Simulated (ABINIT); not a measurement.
## LiF (P6_3mc): G0W0 in ABINIT against the screening cutoff in the self-energy

Wanted: the cheapest screening cutoff in the self-energy that holds the gap of LiF (P6_3mc).

Program: ABINIT 10.8.3. Level of theory: LDA and many-body steps on it, plane waves. Results are calculated unless marked as measured.

## Step 1: The starting structure

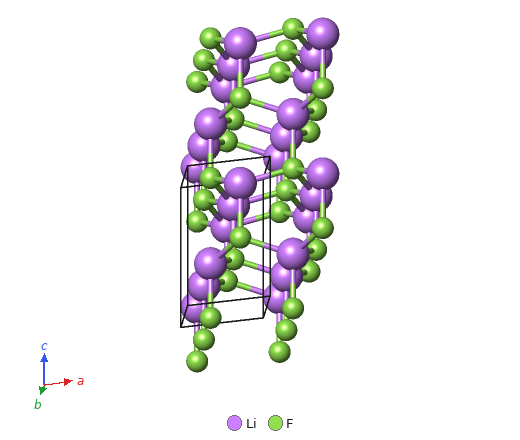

Start, viewed from a free direction; lithium purple, fluorine green. 2×3×2 cells are drawn. Some periodic images of atoms are drawn too.

The cell and positions are those that the Materials Project relaxed with its own functionals (PBE, PBE+U or r2SCAN), kept fixed. This is not the form that LiF usually takes at ambient conditions.

## Step 2: Screening, 3×3×2 mesh, 73 bands, screening to 176.9 eV

This step: ABINIT 10.8.3; RPA screening on LDA, plane waves, norm-conserving pseudopotentials.

The RPA dielectric matrix is built and inverted for each q.

Contents of run.abi:

```
acell 3*1.0 Angstrom
rprim 
  3.060939817494 -0.000000000024 0.000000000000
  -1.530469908727 2.650851641417 0.000000000000
  0.000000000000 0.000000000000 4.807324570000
ntypat 2
znucl 3 9
natom 4
typat 1 1 2 2
xred 
  0.333333333333 0.666666666667 0.381154260000
  0.666666666667 0.333333333333 0.881154260000
  0.333333333333 0.666666666667 0.993843740000
  0.666666666667 0.333333333333 0.493843740000
pp_dirpath "pseudos"
pseudos "Li.upf, F.upf"
ecut 36
ngkpt 3 3 2
nshiftk 1
shiftk 0 0 0
kptopt 1
chksymbreak 0
istwfk *1
occopt 1
irdwfk 1
optdriver 3
nband 73
ecuteps 6.5
inclvkb 2
awtr 1
symchi 1
indata_prefix "in"
outdata_prefix "out"
tmpdata_prefix "tmp"
```

On the command line:

```bash
$ OMP_NUM_THREADS=1 mpirun -n 4 abinit run.abi > log
```

Output:

```text
.Version 10.8.3 of ABINIT. v10.8.2 released Aug 2026.

 Symmetries : space group P6_3 m c (#186); Bravais hP (primitive hexag.)
[... echo of the input left out ...]
== DATASET  1 ==================================================================
-   mpi_nproc: 4, omp_nthreads: 1 (-1 if OMP is not activated)

--- !DatasetInfo
iteration_state: {dtset: 1, }
dimensions: {natom: 4, nkpt: 6, mband: 73, nsppol: 1, nspinor: 1, nspden: 1, mpw: 2730, }
cutoff_energies: {ecut:  36.0, pawecutdg:  -1.0, }
electrons: {nelect:   2.00000000E+01, charge:   0.00000000E+00, occopt:   1.00000000E+00, tsmear:   1.00000000E-02, }

 SCREENING: Calculation of the susceptibility and dielectric matrices

 Based on a program developped by R.W. Godby, V. Olevano, G. Onida, and L. Reining.
 Incorporated in ABINIT by V. Olevano, G.-M. Rignanese, and M. Torrent.
.Using double precision arithmetic ; gwpc =  8

[... cell and pseudopotentials left out ...]
--------------------------------------------------------------------------------

 ==== K-mesh for the wavefunctions ====
 Number of points in the irreducible wedge :     6
[... list of points left out ...]
 Together with 12 symmetry operations and time-reversal symmetry
 yields    18 points in the full Brillouin Zone.

 ==== Q-mesh for the screening function ====
 Number of points in the irreducible wedge :     6
[... list of points left out ...]
 Together with 12 symmetry operations and time-reversal symmetry
 yields    18 points in the full Brillouin Zone.

 setmesh: FFT mesh size selected  =    20x   20x   36
          total number of points  =        14400

 vcoul_init : cutoff-mode = AUXILIARY_FUNCTION
 q-points for optical limit:   1
     1)      0.000010    0.000020    0.000030

- screening: taking advantage of time-reversal symmetry
- Maximum band index for partially occupied states nbvw = 10
- Remaining bands to be divided among processors   nbcw = 63
- Number of bands treated by each node ~15

 Number of electrons calculated from density =   20.0000; Expected =   20.0000
 average of density, n =  0.075978
 r_s =    1.4647
 omega_plasma =   26.5889 [eV]

 calculating chi0 at frequencies [eV] :
  1    0.000000E+00    0.000000E+00
  2    0.000000E+00    2.658891E+01

--------------------------------------------------------------------------------
  q-point number  1        q = ( 0.000000, 0.000000, 0.000000) [r.l.u.]
--------------------------------------------------------------------------------
[... chi0 elements left out ...]
 For q-point:  0.000010 0.000020 0.000030
  dielectric constant =   1.8583
  dielectric constant without local fields =   1.9649

  Average fulfillment of the sum rule on Im[epsilon] for q-point    1 :     56.48  [%]
[... wings left out ...]
  q-point number  2        q = ( 0.333333, 0.000000, 0.000000) [r.l.u.]
--------------------------------------------------------------------------------
[... chi0 elements left out ...]
  Average fulfillment of the sum rule on Im[epsilon] for q-point    2 :     62.94  [%]

 [... 4 further q-points ...]
```

Run time: 4.7 s. Hardware: 4 MPI ranks of Arm Neoverse V2, shared host; peak memory 0.47 GiB.

This step gave:

```yaml
eps_infinity_with_local_fields_on_this_mesh_along_the_program_s_q_direction: 1.858
the_same_without_local_fields: 1.965
plasma_frequency: 26.59 eV
plane_waves_in_the_screening_matrix: 221
```

Local fields lower ε∞ by 5 %. On a Γ-centred mesh this coarse the value itself is usually too large, while a short band sum pulls it down.

## Step 3: 0.7 Ha

This step: G0W0 on LDA, plane waves, norm-conserving pseudopotentials.

Edit run.abi of step 2 so:

```diff
@@ -25,8 +25,15 @@
 irdwfk 1
-optdriver 3
+optdriver 4
 nband 73
-ecuteps 6.5
-inclvkb 2
-awtr 1
-symchi 1
+gwcalctyp 0
+ecutsigx 36
+symsigma 1
+nkptgw 1
+kptgw 
+  0.0000000000 0.0000000000 0.0000000000
+bdgw 
+  8 12
+ecuteps 0.7
+irdscr 1
+ppmodel 1
 indata_prefix "in"
```

Output:

```text
.Version 10.8.3 of ABINIT. v10.8.2 released Aug 2026.

 Symmetries : space group P6_3 m c (#186); Bravais hP (primitive hexag.)
[... echo of the input left out ...]
== DATASET  1 ==================================================================
-   mpi_nproc: 4, omp_nthreads: 1 (-1 if OMP is not activated)

--- !DatasetInfo
iteration_state: {dtset: 1, }
dimensions: {natom: 4, nkpt: 6, mband: 73, nsppol: 1, nspinor: 1, nspden: 1, mpw: 2730, }
cutoff_energies: {ecut:  36.0, pawecutdg:  -1.0, }
electrons: {nelect:   2.00000000E+01, charge:   0.00000000E+00, occopt:   1.00000000E+00, tsmear:   1.00000000E-02, }

 SIGMA: Calculation of the GW corrections

 Based on a program developped by R.W. Godby, V. Olevano, G. Onida, and L. Reining.
 Incorporated in ABINIT by V. Olevano, G.-M. Rignanese, and M. Torrent.
.Using double precision arithmetic ; gwpc =  8

[... cell and pseudopotentials left out ...]
--------------------------------------------------------------------------------

 ==== K-mesh for the wavefunctions ====
 Number of points in the irreducible wedge :     6
[... list of points left out ...]
 Together with 12 symmetry operations and time-reversal symmetry
 yields    18 points in the full Brillouin Zone.

 ==== Q-mesh for screening function ====
 Number of points in the irreducible wedge :     6
[... list of points left out ...]
 Together with 12 symmetry operations and time-reversal symmetry
 yields    18 points in the full Brillouin Zone.

 vcoul_init : cutoff-mode = AUXILIARY_FUNCTION
 q-points for optical limit:   1
     1)      0.000010    0.000020    0.000030
 setmesh: FFT mesh size selected  =    27x   27x   50
          total number of points  =        36450

 Number of electrons calculated from density =   20.0000; Expected =   20.0000
 average of density, n =  0.075978
 r_s =    1.4647
 omega_plasma =   26.5889 [eV]

 === KS Band Gaps ===
  >>>> For spin  1
   Minimum direct gap =   7.6288 [eV], located at k-point      :   0.0000  0.0000  0.0000
   Fundamental gap    =   7.6288 [eV], Top of valence bands at :   0.0000  0.0000  0.0000
                                       Bottom of conduction at :   0.0000  0.0000  0.0000
 SIGMA fundamental parameters:
 PLASMON POLE MODEL  1
 number of plane-waves for SigmaX                 2719
 number of plane-waves for SigmaC and W              3
 number of plane-waves for wavefunctions          2719
 number of bands                                    73
 number of independent spin polarizations            1
 number of spinorial components                      1
 number of k-points in IBZ                           6
 number of q-points in IBZ                           6
 number of symmetry operations                      12
 number of k-points in BZ                           18
 number of q-points in BZ                           18
 number of frequencies for dSigma/dE                 9
 frequency step for dSigma/dE [eV]                0.25
 number of omega for Sigma on real axis              0
 max omega for Sigma on real axis  [eV]           0.00
 zcut for avoiding poles [eV]                     0.10

 EPSILON^-1 parameters (SCR file):
 dimension of the eps^-1 matrix on file            221
 dimension of the eps^-1 matrix used                 3
 number of plane-waves for wavefunctions          2719
 number of bands                                    73
 number of q-points in IBZ                           6
 number of frequencies                               2
 number of real frequencies                          1
 number of imag frequencies                          1

 matrix elements of self-energy operator (all in [eV])

 Perturbative Calculation

--- !SelfEnergy_ee
iteration_state: {dtset: 1, }
kpoint     : [   0.000,    0.000,    0.000, ]
spin       : 1
KS_gap     :    7.629
QP_gap     :   15.120
Delta_QP_KS:    7.491
data: !SigmaeeData |
     Band     E0 <VxcDFT>   SigX SigC(E0)      Z dSigC/dE  Sig(E)    E-E0       E
        8  -2.904 -22.386 -30.091   2.230   0.915  -0.092 -27.398  -5.012  -7.916
        9  -2.904 -22.386 -30.091   2.230   0.915  -0.092 -27.398  -5.012  -7.916
       10  -2.751 -22.530 -30.170   2.196   0.917  -0.091 -27.520  -4.990  -7.741
       11   4.878  -9.847  -4.920  -2.209   0.920  -0.087  -7.346   2.501   7.379
       12   9.090 -12.247  -6.707  -2.336   0.916  -0.092  -9.312   2.934  12.024

== END DATASET(S) ==============================================================
================================================================================

 -outvars: echo values of variables after computation  --------
           etotal      0.0000000000E+00
            nband          73
             nkpt           6
          spgroup         186
 [... the other variables as echoed above ...]

 Calculation completed.
```

The job ended after 1.8 s (4 MPI ranks; peak memory 0.09 GiB; 6.8 s of CPU time).

This step gave:

| Item | Value |
| --- | --- |
| G0W0 gap on the points computed | 15.12 eV |
| starting gap on the mesh | 7.629 eV |
| k of the valence top | 0, 0, 0 |
| k of the conduction bottom | 0, 0, 0 |
| Z at the valence top | 0.917 |
| Z at the conduction bottom | 0.92 |
| least direct G0W0 gap on the computed points | 15.12 eV |

## Step 4: 1.3 Ha

Edit run.abi of step 3 so:

```diff
@@ -35,3 +35,3 @@
   8 12
-ecuteps 0.7
+ecuteps 1.3
 irdscr 1
```

Output:

```text
.Version 10.8.3 of ABINIT. v10.8.2 released Aug 2026.

 Symmetries : space group P6_3 m c (#186); Bravais hP (primitive hexag.)
[... echo of the input left out ...]
== DATASET  1 ==================================================================
-   mpi_nproc: 4, omp_nthreads: 1 (-1 if OMP is not activated)

--- !DatasetInfo
iteration_state: {dtset: 1, }
dimensions: {natom: 4, nkpt: 6, mband: 73, nsppol: 1, nspinor: 1, nspden: 1, mpw: 2730, }
cutoff_energies: {ecut:  36.0, pawecutdg:  -1.0, }
electrons: {nelect:   2.00000000E+01, charge:   0.00000000E+00, occopt:   1.00000000E+00, tsmear:   1.00000000E-02, }

 SIGMA: Calculation of the GW corrections

 Based on a program developped by R.W. Godby, V. Olevano, G. Onida, and L. Reining.
 Incorporated in ABINIT by V. Olevano, G.-M. Rignanese, and M. Torrent.
.Using double precision arithmetic ; gwpc =  8

[... cell and pseudopotentials left out ...]
--------------------------------------------------------------------------------

 ==== K-mesh for the wavefunctions ====
 Number of points in the irreducible wedge :     6
[... list of points left out ...]
 Together with 12 symmetry operations and time-reversal symmetry
 yields    18 points in the full Brillouin Zone.

 ==== Q-mesh for screening function ====
 Number of points in the irreducible wedge :     6
[... list of points left out ...]
 Together with 12 symmetry operations and time-reversal symmetry
 yields    18 points in the full Brillouin Zone.

 vcoul_init : cutoff-mode = AUXILIARY_FUNCTION
 q-points for optical limit:   1
     1)      0.000010    0.000020    0.000030
 setmesh: FFT mesh size selected  =    27x   27x   50
          total number of points  =        36450

 Number of electrons calculated from density =   20.0000; Expected =   20.0000
[...]
number of q-points in IBZ                           6
 number of symmetry operations                      12
 number of k-points in BZ                           18
 number of q-points in BZ                           18
 number of frequencies for dSigma/dE                 9
 frequency step for dSigma/dE [eV]                0.25
 number of omega for Sigma on real axis              0
 max omega for Sigma on real axis  [eV]           0.00
 zcut for avoiding poles [eV]                     0.10

 EPSILON^-1 parameters (SCR file):
 dimension of the eps^-1 matrix on file            221
 dimension of the eps^-1 matrix used                23
 number of plane-waves for wavefunctions          2719
 number of bands                                    73
 number of q-points in IBZ                           6
 number of frequencies                               2
 number of real frequencies                          1
 number of imag frequencies                          1

 matrix elements of self-energy operator (all in [eV])

 Perturbative Calculation

--- !SelfEnergy_ee
iteration_state: {dtset: 1, }
kpoint     : [   0.000,    0.000,    0.000, ]
spin       : 1
KS_gap     :    7.629
QP_gap     :   13.284
Delta_QP_KS:    5.655
data: !SigmaeeData |
     Band     E0 <VxcDFT>   SigX SigC(E0)      Z dSigC/dE  Sig(E)    E-E0       E
        8  -2.904 -22.386 -30.091   3.268   0.875  -0.142 -26.270  -3.884  -6.788
        9  -2.904 -22.386 -30.091   3.268   0.875  -0.142 -26.270  -3.884  -6.788
       10  -2.751 -22.530 -30.170   3.327   0.874  -0.144 -26.300  -3.770  -6.521
       11   4.878  -9.847  -4.920  -2.843   0.905  -0.106  -7.962   1.885   6.763
       12   9.090 -12.247  -6.707  -2.822   0.897  -0.115  -9.808   2.439  11.529

== END DATASET(S) ==============================================================
================================================================================

 -outvars: echo values of variables after computation  --------
           etotal      0.0000000000E+00
            nband          73
             nkpt           6
          spgroup         186
 [... the other variables as echoed above ...]

 Calculation completed.
```

Wall time 1.8 s (4 MPI ranks); peak memory 0.09 GiB; 6.7 s of CPU time.

This step gave:

```
G0W0 gap on the points computed              : 13.28 eV
starting gap on the mesh                     : 7.629 eV
k of the valence top                         : 0, 0, 0
k of the conduction bottom                   : 0, 0, 0
Z at the valence top                         : 0.874
Z at the conduction bottom                   : 0.905
least direct G0W0 gap on the computed points : 13.28 eV
```

## Step 5: 2.3 Ha

The self-energy is evaluated for the states that the input lists, and the levels follow from it, in one-shot runs by the linearised quasiparticle equation.

Edit run.abi of step 4 so:

```diff
@@ -35,3 +35,3 @@
   8 12
-ecuteps 1.3
+ecuteps 2.3
 irdscr 1
```

Output:

```text
.Version 10.8.3 of ABINIT. v10.8.2 released Aug 2026.

 Symmetries : space group P6_3 m c (#186); Bravais hP (primitive hexag.)
[... echo of the input left out ...]
== DATASET  1 ==================================================================
-   mpi_nproc: 4, omp_nthreads: 1 (-1 if OMP is not activated)

--- !DatasetInfo
iteration_state: {dtset: 1, }
dimensions: {natom: 4, nkpt: 6, mband: 73, nsppol: 1, nspinor: 1, nspden: 1, mpw: 2730, }
cutoff_energies: {ecut:  36.0, pawecutdg:  -1.0, }
[...]
10  -2.751 -22.530 -30.170   3.636   0.862  -0.160 -25.981  -3.451  -6.202
       11   4.878  -9.847  -4.920  -2.845   0.903  -0.107  -7.967   1.881   6.758
       12   9.090 -12.247  -6.707  -2.766   0.894  -0.118  -9.766   2.480  11.570

== END DATASET(S) ==============================================================
================================================================================

 -outvars: echo values of variables after computation  --------
           etotal      0.0000000000E+00
            nband          73
             nkpt           6
          spgroup         186
 [... the other variables as echoed above ...]

 Calculation completed.
```

Run time: 1.8 s. Hardware: 4 MPI ranks; peak memory 0.1 GiB.

Numbers from this step:

| Item | Value |
| --- | --- |
| G0W0 gap on the points computed | 12.96 eV |
| starting gap on the mesh | 7.629 eV |
| k of the valence top | 0, 0, 0 |
| k of the conduction bottom | 0, 0, 0 |
| least direct G0W0 gap on the computed points | 12.96 eV |

The gap on the mesh goes from 7.63 eV to 12.96 eV, a correction of +5.33 eV.

[end of part 1 of 2]

[Paths, hosts, dates, memory and timing lines, banners, echoed tables and standing remarks are left out of the program output.]

[Logs are printed without paths, hosts, clocks, repeated set-up lines and the standing remarks that a program may print on its own settings, such as how far it seeks lower states.]

[Runs of the session that timed out or met a known fault of the program may be left out.]

[Hosts, paths, dates, database ids (printed as entryN), source tags and the programs' standing remarks are cut or masked in the printed files.]

[G0W0 gaps are taken among the corrected bands and points alone; a level outside them can change the order at an edge.]

[Where the unnamed code stands beside ABINIT at settings called matched, ABINIT's density can come from a denser mesh and the files from another edition; pairs whose starting gaps differed by over 0.03 eV were left out, so agreement reads better than it is.]
